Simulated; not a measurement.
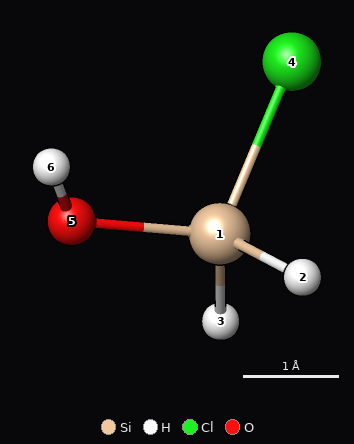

Figure 1. The structure (ball-and-stick view, seen at a tilt; atoms are numbered from 1 in the order of the input). Bond lengths as drawn: Cl–Si 2.06 Å, H–O 0.96 Å, H–Si 1.47 to 1.48 Å and O–Si 1.63 Å.

## Single-point calculation, with input and output: SiH₃ClO

The run: single-point calculation of SiH₃ClO. Method and program: RHF-MP2, frozen core/def2-QZVPP.

The geometry comes from this level: PBE0-D4/def2-TZVP.

### Input
```yaml
crystal:
  periodic: [false, false, false]
  atoms:
    - {symbol: Si, position_ang: [-0.165562, 1.588994, -0.047196]}
    - {symbol: H, position_ang: [0.501844, 1.896912, -1.332888]}
    - {symbol: H, position_ang: [-1.513575, 1.020174, -0.227113]}
    - {symbol: Cl, position_ang: [-0.336558, 3.381382, 0.943699]}
    - {symbol: O, position_ang: [0.673888, 0.500566, 0.833768]}
    - {symbol: H, position_ang: [1.583219, 0.699001, 1.062577]}
basis:
  gaussian: {orbitals: "def2-QZVPP.json"}
correlation: {method: mp2}
```

Run as:
```bash
dft run in.yaml --threads 8 --pin off --events-out ev --progress --plain --max-ram 19148MiB
```

### What the program printed
```
Functional definition: HF
  name "HF"
  cite "Fock, Z. Phys. 61, 126 (1930) doi:10.1007/BF01340294"
  parent pbe
  exchange = exact_x
  correlation = 0
1709 factors; integrals over basis functions are off by at most 7.9e-4 eV
mean field evaluation 1: about -22453.1075 eV, gradient 3.6e1 eV
mean field evaluation 2: about -22453.2047 eV, gradient 3.6e1 eV
mean field evaluation 4: about -22455.6976 eV, gradient 2.5e0 eV
mean field evaluation 8: about -22455.7270 eV, gradient 1.7e-1 eV
mean field -22455.72715881 eV, -825.2327520478 hartree, gradient 2.2e-6 eV, S^2 0.000000; 0 other end points of the search recorded, 0 dependent functions left out
11 core orbitals not correlated: weight in the atoms' cores, before any rotation towards them, 1.000 or more for the frozen orbitals, at most 0.000 for the correlated occupied ones
reference -22455.72715881 eV, -825.2327520478 hartree; 10, 10 occupied and 266, 266 virtual orbitals, 1709 factors
second order -16.44079911 eV of doubles, -0.00000000 eV of singles
Total energy: -22472.16795792 eV, -825.8369402710 hartree
```

### Key numbers

```json
{"quantity": "outcome", "value": "converged"}
{"quantity": "total energy", "value": "−22472.1680 eV"}
{"quantity": "mean-field energy", "value": "−22455.7272 eV"}
{"quantity": "SCF solution under orbital rotations", "value": "stable"}
{"quantity": "hardware", "value": "8 threads of Intel Xeon @ 2.50GHz, 180 GiB of memory available, shared host"}
{"quantity": "wall time", "value": "6 s (CPU time 34 s)"}
{"quantity": "peak memory", "value": "0.88 GiB"}
```
